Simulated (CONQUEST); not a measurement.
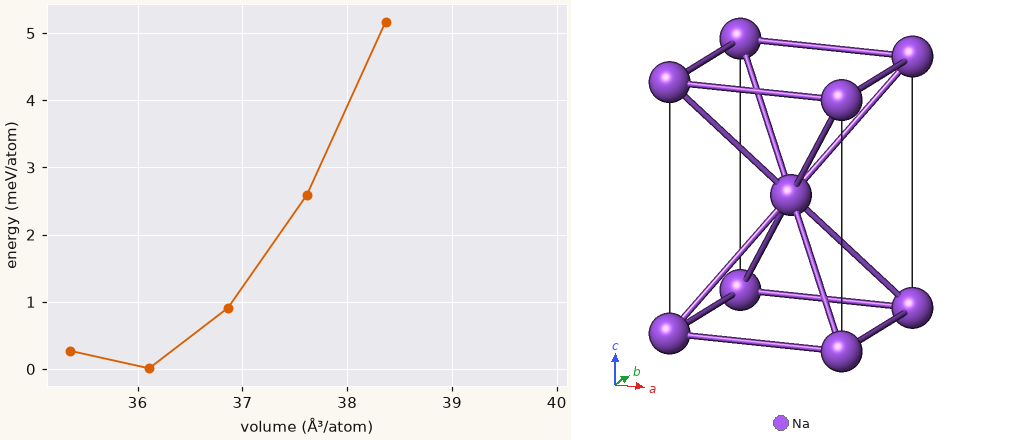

Plotted: energy against volume for Na, space group I4/mmm (No. 139). The conventional cell is drawn beside the plot.

Cell as given: a = 3.777 Å, b = 3.777 Å, c = 5.275 Å, α = 90.00°, β = 90.00°, γ = 90.00°; 2 atoms.

Method: DFT in numerical atomic orbitals with pseudopotentials, no spin polarisation; energies at scaled volumes of the given cell, shape and fractions fixed, counted from the fit's minimum, third-order Birch-Murnaghan fit (CONQUEST 1.3). Level: PBE.

k mesh 7×7×5; occupations Fermi–Dirac; smearing width 0.05 eV; potentials PseudoDojo NC PBE; program settings basis DZP, grid points 36,36,60.

The points at volume 39.12 Å³/atom and 39.87 Å³/atom are left out of the plot. What values does the calculation give there?

| volume (Å³/atom) | energy (meV/atom) |
| --- | --- |
| 39.12 | 8.50 |
| 39.87 | 12.52 |

Limits of the calculation: shape and atomic fractions are frozen while scaling, which makes layered, chain and framework solids too stiff.

Timing: the PBE equation of state behind this needed 2.3 min of wall time on one thread of Intel Xeon Platinum 8488C (Sapphire Rapids). The host was shared with other jobs.
